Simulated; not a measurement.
## hypothetical BaGd2: which magnetic order is lowest

Does hypothetical BaGd2 prefer parallel or opposed moments?

Calculated with an electronic-structure code; PBE; plane-wave spin-polarised DFT, collinear, default PAW files, relaxation of atoms and cell.

## (1) Starting point

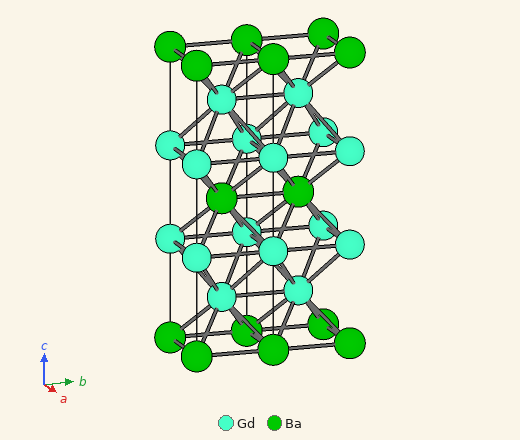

The cell as given, slightly off an axis (gadolinium teal, barium green). 1×2×1 cells are drawn. This picture shows the conventional cell, with its axes. Some periodic images of atoms are drawn too.

## (2) A first, coarse relaxation

Cell and atoms are relaxed together, until forces and stress fall under their thresholds.

input.yaml

```yaml
crystal:
  lattice:
    - [-1.975917, 1.975917, 7.318698]
    - [1.975917, -1.975917, 7.318698]
    - [1.975917, 1.975917, -7.318698]
  atoms:
    - { symbol: Gd, position: [0.66060321, 0.66060321, 0.0], spin: 7.0 }
    - { symbol: Gd, position: [0.33939679, 0.33939679, 0.0], spin: 7.0 }
    - { symbol: Ba, position: [0.0, 0.0, 0.0] }
magnetization:
  spin_polarized: true
kpoints:
  mp_grid: { grid: [8, 8, 8] }
hamiltonian:
  xc: pbe
scf:
  occupations: { method: fermi_dirac, width: 0.1 }
  lower_state_search: "off"
relax:
  adjacent_minimum: "off"
  f_tol: 0.05
  max_steps: 40
  cell: { stress_tol: 0.5 }
```

Started as:

```bash
$ dft run input.yaml --threads 2 --pin off --max-ram 5120MiB --backend cpu --events-out ev --progress --plain --runs-dir out
```

Numbers of over 12 decimals in the logs are rounded to 6 here.

Output:

```text
basis.fft_grid_basis auto: the FFT boxes are laid along the combinations [[1, 0, 1], [0, 1, 1], [0, 0, 1]] of the cell's own vectors, 3.952, 3.952 and 7.834 Å long. The dense box has 27×27×54 points. Along the cell's own vectors, as sized, it would have 54×54×54, 4.00 times as many. Of the 16 symmetry operations that the crystal satisfies within crystal.symmetry.tolerance (time reversal apart; of a slab, those that k [...]
Engine: dft, aarch64-unknown-linux-gnu
Pseudopotentials: kind: paw
Pseudopotential: Gd, paw, valence charge 18, recommended cutoff 420 eV (normal), Gd.paw
Pseudopotential: Ba, paw, valence charge 10, recommended cutoff 420 eV (normal), Ba.paw
Functional definition: PBE
  parameter kappa = 0.804
  parameter beta = 0.066725
  exchange = pbe_x(kappa = kappa, mu = beta*pi^2/3)
  correlation = pbe_c(beta = beta)
Crystal: 3 atoms, lattice volume = 114.296 Å³
Basis set: ecut = 420 eV, 2245 PW (Γ), FFT grids on a1+a3, a2+a3, a3, exchange–correlation on 54×54×108 points (8 copies of the dense FFT grid, shifted against one another)
Bands: 36, of which v1, the nominal top of the filled ones, is band 23 counted from 1 (22 counted from 0)
Symmetry: 16 space group operations
Space group: I4/mmm (ITA 139), of the structure as read, at distance tolerance 4.9e-5 Å
Magnetic group: BNS 139.531 (UNI 1191), of the structure as read, at distance tolerance 4.9e-5 Å
k-points: 59 of 512
Non-local potential: Gd, projectors of the file, l = 0: 3, l = 1: 2, l = 2: 2, l = 3: 3
Non-local potential: Ba, projectors of the file, l = 0: 3, l = 1: 2, l = 2: 2, l = 3: 2
PAW form: soft (Blöchl's): semilocal exchange-correlation on the pseudo side does not see the compensation charge
PAW one-centre angular grid: Gd, 590 points (default); XC on 64 Gauss nodes
PAW one-centre angular grid: Ba, 194 points (default); XC on 64 Gauss nodes
Initial density: superposition of atomic densities (chi_scale 0.1, normalization cell)
Starting moments: Σ|m| = 14 μB on 2 of 3 sites
Initial wavefunctions: pseudopotential atomic-orbital guess
Functional: x = pbe(κ = 0.804, μ = 0.219515), c = pbe(β = 0.066725)
SCF iter   1: F=—  HF=-24608.737970 eV  |F-HF|=—  |Δ(HF+E_count)|=         —  Δρ=2.26e-1 (↑1.78e-1 ↓2.26e-1)  dr2=6.73e0  dr2_m=4.25e1  M=16.066 μB ∫|m|=16.069 μB  β_m=1.00  ethr=3.10e-3  ⟨swp⟩=7.1  Hψ=20281  notcnv=0
preconditioner: auto → Kerker (q_TF=auto, 2.344 Å⁻¹)  [metal: Δε(μ)=0.004 eV  Ē_g=8.156 eV  σ=0.100 eV  W_gap=0.01  n_scr=24 (ndim 8)  ℏωp=20.3 eV  f_vac=0.000  D(μ)=4.77/eV (n_scr^D=42)]
spin=Collinear: Kerker preconditioning applied to the charge; magnetization (m = ρ↑ − ρ↓) channel mixes plain (no charge-response kernel on spin).
SCF iter   2: F=—  HF=-24600.652474 eV  |F-HF|=—  |Δ(HF+E_count)|=    8.09e0  Δρ=9.22e-2 (↑1.78e-2 ↓9.22e-2)  dr2=9.26e0  dr2_m=2.26e0  M=13.299 μB ∫|m|=13.299 μB  β_m=0.19  ethr=3.10e-3  ⟨swp⟩=3.1  Hψ=9996  notcnv=0
Mixer restart at iter 2: flushing history
SCF iter   3: F=—  HF=-24605.825890 eV  |F-HF|=—  |Δ(HF+E_count)|=    5.17e0  Δρ=5.02e-2 (↑1.17e-2 ↓5.02e-2)  dr2=6.41e0  dr2_m=4.35e-1  M=15.619 μB ∫|m|=15.630 μB  β_m=0.42  ethr=3.10e-3  ⟨swp⟩=3.5  Hψ=9794  notcnv=0
Mixer restart at iter 3: flushing history
SCF iter   4: F=—  HF=-24606.841214 eV  |F-HF|=—  |Δ(HF+E_count)|=    1.02e0  Δρ=3.57e-2 (↑9.93e-3 ↓3.57e-2)  dr2=3.92e0  dr2_m=2.01e-1  M=15.578 μB ∫|m|=15.591 μB  β_m=0.79  ethr=3.10e-3  ⟨swp⟩=2.7  Hψ=7954  notcnv=0
Mixer restart at iter 4: flushing history
SCF iter   5: F=—  HF=-24608.986726 eV  |F-HF|=—  |Δ(HF+E_count)|=    2.15e0  Δρ=9.69e-3 (↑9.69e-3 ↓9.18e-3)  dr2=4.90e-1  dr2_m=7.56e-2  M=14.986 μB ∫|m|=14.998 μB  β_m=0.30  ethr=3.10e-3  ⟨swp⟩=3.1  Hψ=8979  notcnv=0  defer=1
[...]
SCF 1 converged in 21 iterations: F = -24613.156556 eV  dr2 = 4.59e-8
[...]
relax step   1: F+E_penalty+E_count = -24613.15655551 eV  Δ(F+E_penalty+E_count) = +0.000e0 eV  max|allowed force component| = 9.887e-1 eV/Å  Δτ_max = 0.0000 Å  P = +0.912 GPa  Ω = 114.296 Å³  (21 SCF iters, dr2 threshold 1.00e-7 eV, accepted)
[...]
relax step   2: F+E_penalty+E_count = -24613.46495112 eV  Δ(F+E_penalty+E_count) = -3.084e-1 eV  max|allowed force component| = 4.587e-1 eV/Å  Δτ_max = 0.1950 Å  P = +0.816 GPa  Ω = 116.311 Å³  energy of the carried Pulay correction = -2.454e-4 eV  (14 SCF iters, dr2 threshold 3.00e-7 eV, accepted)
[...]
relax step   4: F+E_penalty+E_count = -24613.58611529 eV  Δ(F+E_penalty+E_count) = -2.927e-2 eV  max|allowed force component| = 1.531e-2 eV/Å  Δτ_max = 0.0529 Å  P = -0.064 GPa  Ω = 123.863 Å³  energy of the carried Pulay correction = -1.128e-3 eV  (9 SCF iters, dr2 threshold 3.00e-7 eV, accepted)
[...]
relax step   6: F+E_penalty+E_count = -24613.61231437 eV  Δ(F+E_penalty+E_count) = -1.262e-2 eV  max|allowed force component| = 4.544e-2 eV/Å  Δτ_max = 0.0089 Å  P = -0.336 GPa  Ω = 124.037 Å³  energy of the carried Pulay correction = -1.148e-3 eV  (12 SCF iters, dr2 threshold 3.00e-7 eV, accepted)
[...]
relax step   7: F+E_penalty+E_count = -24613.62611278 eV  Δ(F+E_penalty+E_count) = -1.380e-2 eV  max|allowed force component| = 4.732e-2 eV/Å  Δτ_max = 0.0000 Å  P = -0.145 GPa  Ω = 124.037 Å³  stress off target by 2.41e-1 GPa  SCF on the basis re-selected at this cell (its energy is not comparable with the rows above)  (8 SCF iters)
basis re-selected at this cell: Δ(F+E_penalty+E_count) = -1.380e-2 eV, ΔP = +0.191 GPa vs the last step (what re-selecting the basis moved, of the pressure what is left beyond the Pulay correction that the steps carried, after the strain that the cell walked since its last selection, with what the two solves' SCF thresholds leave and, on support functions, any second-order correction that the steps lacked; it is no measure of the basis error at this ecutwfc). The dense FFT grid was sized anew with the basis: this SCF ran on 27×27×60 points, the steps before it on 27×27×54, so part of this shift can come from that change (see relax.cell in the input reference). [rest of the remark cut]
SCF converged after 8 iterations
Magnetization: 15.2374 μB (30.6187 up, 15.3813 down)
Absolute magnetization: 15.2678 μB (∫|ρ↑−ρ↓|, with the PAW one-centre terms)
Spin contamination: 0.0961 ħ² per cell (⟨S²⟩ above its minimum at these occupations)
Per-site moments (μB) at R_I (Å): [(7.280304, 1.466631), (7.280304, 1.466631), (0.012453, 1.582724)]
Free energy (F): -24613.626113 eV
Harris-Foulkes:  -24613.626113 eV  (|F-HF|=5.31e-10)
Internal energy: -24613.392662 eV  (E = F + TS)
E sigma→0 (E₀):  -24613.509388 eV
Entropy (-TS):   -0.233450 eV (-77.817 meV/atom)
Fermi energy:    9.565401 eV
--- Per-component energies (eV) ---
  E_band       = -205.965426
  E_kinetic    = 965.928716
  E_local      = -5774.080737  (includes V_loc(G=0)·N_el)
  E_nonlocal   = 645.314461
  E_hartree    = 2420.604720
  E_xc         = -629.598305
  E_vxc        = -635.072055  (∫ρ·V_xc dr)
  E_paw        = -18129.197138  (= ΣΔE_a)
  E_vpaw       = -249.263027  (= ΣTr[D̂ρ^β])
  E_aug_tail   = -0.000002  (compensation charges beyond the density's cutoff)
  E_ewald      = -4112.364379
  E_smearing   = -0.233450  (= −TS)
  E_closure    = -0.000000  (closes the sum)
  Σ components = -24613.626113   (vs F -24613.626113, Δ=0.00e0)
--- Forces (eV/Å), atoms counted from 1 ---
  atom   1  Gd     0.00000000    -0.00000000     0.04731902
  atom   2  Gd     0.00000000    -0.00000000    -0.04731902
  atom   3  Ba     0.00000000     0.00000000     0.00000000
  max |Σ_I F_I| component: 6.94e-18 eV/Å
--- Stress (GPa, compression-positive) ---
       -0.240540       0.000000       0.000000
        0.000000      -0.240540      -0.000000
        0.000000       0.000000       0.046540
  P = ⅓ Tr σ = -0.1448 GPa (-1.448 kbar)
--- Relaxed structure (6 steps of the walk, 6 accepted, 1 SCFs on fresh bases) ---
  F+E_penalty+E_count = -24613.62611278 eV   max|allowed force component| = 4.732e-2 eV/Å   (the final SCF, on the basis selected at the relaxed cell)
  cell:  # Å, volume = 124.0369 Å³
    - [-1.918454, 1.918454, 8.425358]
    - [1.918454, -1.918454, 8.425358]
    - [1.918454, 1.918454, -8.425358]
  atoms:
    - { symbol: Gd, position: [0.681815, 0.681815, 0] }
    - { symbol: Gd, position: [0.318185, 0.318185, 0] }
    - { symbol: Ba, position: [-3.1603498800411524e-19, -3.1603498800411514e-19, 0] }
```

Wall time 2.9 min (2 threads of Arm Neoverse V1, shared host); peak memory 0.68 GiB.

Relaxation path:

| step | energy less that of the first step (eV) | largest force component (eV/Å) | pressure (GPa) | volume (Å³) |
| --- | --- | --- | --- | --- |
| 1 | 0.0000 | 0.9887 | 0.91 | 114.30 |
| 2 | -0.3084 | 0.4587 | 0.82 | 116.31 |
| 3 | -0.4003 | 0.3090 | 0.56 | 121.61 |
| 4 | -0.4296 | 0.0153 | -0.06 | 123.86 |
| 5 | -0.4431 | 0.0208 | -0.31 | 124.97 |
| 6 | -0.4558 | 0.0454 | -0.34 | 124.04 |
| 7* | -0.4696 | 0.0473 | -0.14 | 124.04 |

Relaxation steps marked * repeat the geometry before them on a plane-wave basis chosen anew for their cell, so energy and pressure can jump there.

The run keeps the 16 symmetry operations that it works with, so distortions that break them were not tested.

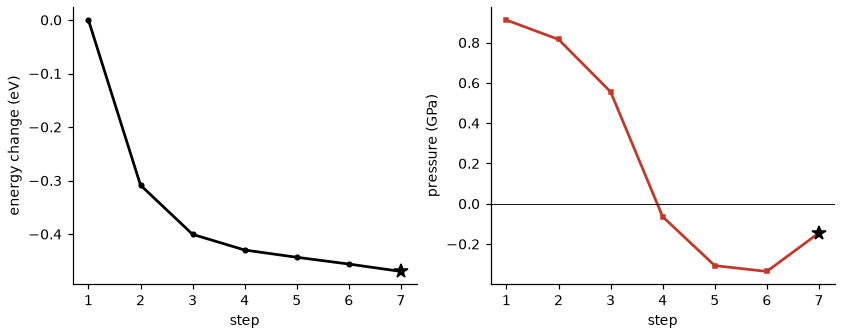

Energy and pressure along the relaxation. Stars mark steps on a basis chosen anew.

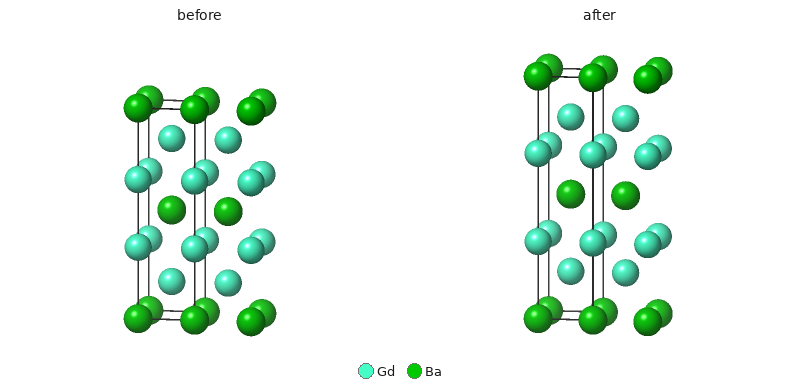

Before and after, at one scale.

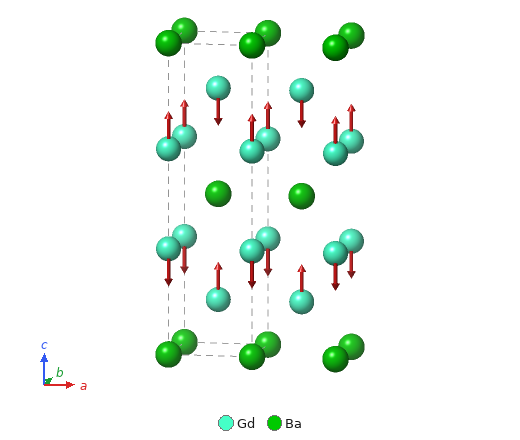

Displacements in the relaxation, exaggerated, measured against the changing cell; the longest in the cell stands for 0.36 Å. 2×1×1 conventional cells are drawn. Some periodic images of atoms are drawn too.

```
     cell as run  before   after   change
           a (Å)   7.834   8.851  +13.0 %
           b (Å)   7.834   8.851  +13.0 %
           c (Å)   7.834   8.851  +13.0 %
           α (°)  150.78  154.96   +2.8 %
           β (°)  150.78  154.96   +2.8 %
           γ (°)   41.79   35.70  -14.6 %
volume (Å³/atom)   38.10   41.35   +8.5 %
```

The atoms that moved most (Å, as changes of fractional coordinates times the final cell):

| atom | dx | dy | dz | length |
| --- | --- | --- | --- | --- |
| Gd2 | 0.000 | 0.000 | -0.357 | 0.357 |
| Gd1 | 0.000 | 0.000 | 0.357 | 0.357 |

Final coordinates:

```xyz
3
Lattice="-1.9185 1.9185 8.4254 1.9185 -1.9185 8.4254 1.9185 1.9185 -8.4254" Properties=species:S:1:pos:R:3 pbc="T T T"
Gd    0.0000    0.0000   11.4891
Gd    0.0000    0.0000    5.3616
Ba    0.0000    0.0000    0.0000
```

The relaxation ends with a largest force component of 0.047 eV/Å and a pressure of -0.14 GPa.

## (3) Relaxing the structure

This relaxation starts from the cell in which the run before ended, with a plane-wave basis chosen for that cell.

input.yaml, the sections that differ from step 2:

```yaml
crystal:
  lattice:
    - [-1.91845378, 1.91845378, 8.42535767]
    - [1.91845378, -1.91845378, 8.42535767]
    - [1.91845378, 1.91845378, -8.42535767]
  atoms:
    - { symbol: Gd, position: [0.68181544, 0.68181544, 0.0], spin: 7.0 }
    - { symbol: Gd, position: [0.31818456, 0.31818456, 0.0], spin: 7.0 }
    - { symbol: Ba, position: [0.0, 0.0, 0.0] }
kpoints:
  mp_grid: { grid: [12, 12, 12] }
relax:
  adjacent_minimum: "off"
  f_tol: 0.01
  max_steps: 60
  cell: {}
# magnetization, hamiltonian, scf: as in step 2
```

Output:

```text
[...]
Crystal: 3 atoms, lattice volume = 124.037 Å³
Basis set: ecut = 420 eV, 2449 PW (Γ), FFT grids on a1+a3, a2+a3, a3, exchange–correlation on 54×54×120 points (8 copies of the dense FFT grid, shifted against one another)
Bands: 36, of which v1, the nominal top of the filled ones, is band 23 counted from 1 (22 counted from 0)
Symmetry: 16 space group operations
[...]
k-points: 163 of 1728
[...]
Starting moments: Σ|m| = 14 μB on 2 of 3 sites
[...]
SCF iter   1: F=—  HF=-24608.696069 eV  |F-HF|=—  |Δ(HF+E_count)|=         —  Δρ=2.13e-1 (↑1.72e-1 ↓2.13e-1)  dr2=2.47e0  dr2_m=4.19e1  M=16.271 μB ∫|m|=16.282 μB  β_m=1.00  ethr=3.10e-3  ⟨swp⟩=7.5  Hψ=55659  notcnv=0
[...]
SCF iter  16: F=—  HF=-24613.604725 eV  |F-HF|=—  |Δ(HF+E_count)|=   7.08e-3  Δρ=3.60e-3 (↑5.70e-4 ↓3.60e-3)  dr2=2.63e-2  dr2_m=2.77e-3  M=15.261 μB ∫|m|=15.296 μB  β_m=0.30  ethr=4.51e-6  ⟨swp⟩=2.0  Hψ=19468  notcnv=0
[...]
spin-set hold released at iteration 16 (site moments' squared step at or under half its running peak, from the soft ceiling on): the magnetisation degrees of freedom join the quasi-Newton model from the next iteration; the mixer history was flushed
SCF iter  17: F=—  HF=-24613.616705 eV  |F-HF|=—  |Δ(HF+E_count)|=   1.20e-2  Δρ=1.85e-3 (↑2.78e-4 ↓1.85e-3)  dr2=4.62e-3  dr2_m=9.80e-4  M=15.178 μB ∫|m|=15.212 μB  β_m=0.38  ethr=4.51e-6  ⟨swp⟩=2.0  Hψ=21999  notcnv=0
[...]
SCF iter  25: F=-24613.626567 eV  HF=-24613.626567 eV  |F-HF|=3.28e-9  |Δ(HF+E_count)|=   6.93e-8  Δρ=2.03e-6 (↑7.46e-7 ↓2.03e-6)  dr2=4.96e-9  dr2_m=1.84e-9  M=15.217 μB ∫|m|=15.252 μB  ethr=2.17e-10  ⟨swp⟩=4.9  Hψ=40766  notcnv=0
SCF 1 converged in 25 iterations: F = -24613.626567 eV  dr2 = 4.96e-9
[...]
relax step   1: F+E_penalty+E_count = -24613.62656749 eV  Δ(F+E_penalty+E_count) = +0.000e0 eV  max|allowed force component| = 4.651e-2 eV/Å  Δτ_max = 0.0000 Å  P = -0.144 GPa  Ω = 124.037 Å³  (25 SCF iters, dr2 threshold 1.00e-7 eV, accepted)
[...]
relax step   2: F+E_penalty+E_count = -24613.62802158 eV  Δ(F+E_penalty+E_count) = -1.454e-3 eV  max|allowed force component| = 2.461e-3 eV/Å  Δτ_max = 0.0090 Å  P = -0.044 GPa  Ω = 123.545 Å³  energy of the carried Pulay correction = +5.629e-5 eV  (7 SCF iters, dr2 threshold 1.50e-7 eV, accepted)
[...]
relax step   4: F+E_penalty+E_count = -24613.62921766 eV  Δ(F+E_penalty+E_count) = -3.145e-4 eV  max|allowed force component| = 2.230e-3 eV/Å  Δτ_max = 0.0018 Å  P = +0.001 GPa  Ω = 123.284 Å³  energy of the carried Pulay correction = +8.618e-5 eV  (7 SCF iters, dr2 threshold 3.46e-8 eV, accepted)
[...]
relax step   5: F+E_penalty+E_count = -24613.62915221 eV  Δ(F+E_penalty+E_count) = +6.545e-5 eV  max|allowed force component| = 2.261e-3 eV/Å  Δτ_max = 0.0000 Å  P = +0.001 GPa  Ω = 123.284 Å³  stress off target by 1.76e-2 GPa  SCF on the basis re-selected at this cell (its energy is not comparable with the rows above)  (10 SCF iters)
basis re-selected at this cell: Δ(F+E_penalty+E_count) = +6.545e-5 eV, ΔP = +0.000 GPa vs the last step (what re-selecting the basis moved, of the pressure what is left beyond the Pulay correction that the steps carried, after the strain that the cell walked since its last selection, with what the two solves' SCF thresholds leave and, on support functions, any second-order correction that the steps lacked; it is no m [...]
SCF converged after 10 iterations
Magnetization: 15.2668 μB (30.6334 up, 15.3666 down)
Absolute magnetization: 15.2999 μB (∫|ρ↑−ρ↓|, with the PAW one-centre terms)
[...]
Per-site moments (μB) at R_I (Å): [(7.288044, 1.461375), (7.288044, 1.461375), (0.014806, 1.568304)]
Free energy (F): -24613.629152 eV
[...]
Internal energy: -24613.400882 eV  (E = F + TS)
E sigma→0 (E₀):  -24613.515017 eV
Entropy (-TS):   -0.228270 eV (-76.090 meV/atom)
Fermi energy:    9.631306 eV
[...]
--- Forces (eV/Å), atoms counted from 1 ---
  atom   1  Gd    -0.00000000     0.00000000    -0.00226120
  atom   2  Gd     0.00000000    -0.00000000     0.00226120
  atom   3  Ba     0.00000000     0.00000000    -0.00000000
  max |Σ_I F_I| component: 4.34e-19 eV/Å
--- Stress (GPa, compression-positive) ---
       -0.007544      -0.000000      -0.000000
       -0.000000      -0.007544      -0.000000
       -0.000000      -0.000000       0.017572
  P = ⅓ Tr σ = 0.0008 GPa (0.008 kbar)
--- Relaxed structure (4 steps of the walk, 4 accepted, 1 SCFs on fresh bases) ---
[...]
cell:  # Å, volume = 123.2843 Å³
    - [-1.900975, 1.900975, 8.528941]
    - [1.900975, -1.900975, 8.528941]
    - [1.900975, 1.900975, -8.528941]
  atoms:
    - { symbol: Gd, position: [0.682369, 0.682369, 0] }
    - { symbol: Gd, position: [0.317631, 0.317631, 0] }
    - { symbol: Ba, position: [0, 0, 0] }
```

Wall time 5.3 min (2 threads); peak memory 1.1 GiB.

Relaxation path:

| step | energy less that of the first step (eV) | largest force component (eV/Å) | pressure (GPa) | volume (Å³) |
| --- | --- | --- | --- | --- |
| 1 | 0.0000 | 0.0465 | -0.14 | 124.04 |
| 2 | -0.0015 | 0.0025 | -0.04 | 123.54 |
| 3 | -0.0023 | 0.0122 | 0.04 | 123.07 |
| 4 | -0.0027 | 0.0022 | 0.00 | 123.28 |
| 5* | -0.0026 | 0.0023 | 0.00 | 123.28 |

Relaxation steps marked * repeat the geometry before them on a plane-wave basis chosen anew for their cell, so energy and pressure can jump there.

Forces are held to the 16 operations that the run works with; a distortion that breaks them can't arise in this run.

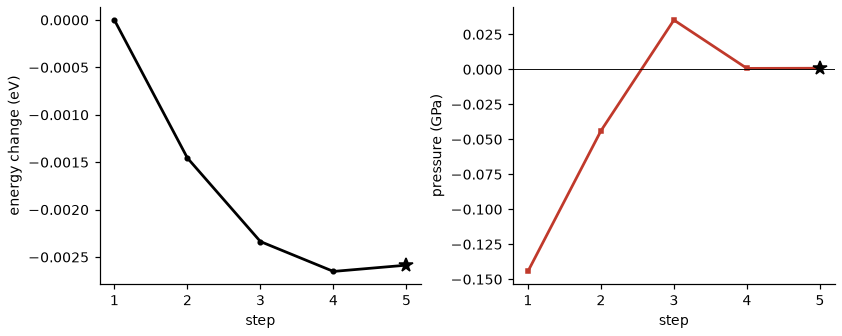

Energy and pressure along the relaxation. Stars mark steps on a basis chosen anew.

```csv
"conventional cell, symmetrised",before,after,change
a (Å),3.837,3.802,-0.9 %
b (Å),3.837,3.802,-0.9 %
c (Å),16.851,17.058,+1.2 %
volume (Å³/atom),41.35,41.09,-0.6 %
```

The relaxed structure:

```
Gd Ba
1.0
    -1.90097    1.90097    8.52894
     1.90097   -1.90097    8.52894
     1.90097    1.90097   -8.52894
Gd Ba
2 1
Direct
  0.68237 0.68237 0.00000
  0.31763 0.31763 0.00000
  0.00000 0.00000 0.00000
```

The relaxation ends with a largest force component of 0.0023 eV/Å and a pressure of 0.00 GPa.

[end of part 1 of 2]

[Logs and program files are shortened in this print: banners, set-up blocks, solver, clock and traceback lines can be left out without a mark of their own.]

[Logs are printed without paths, hosts, clocks, repeated set-up lines and the standing remarks that a program may print on its own settings, such as how far it seeks lower states.]

[Hosts, paths, dates, database ids (printed as entryN), source tags and the programs' standing remarks are cut or masked in the printed files.]

[Where a cell is said to come from a database of computed structures, the database is the Materials Project.]
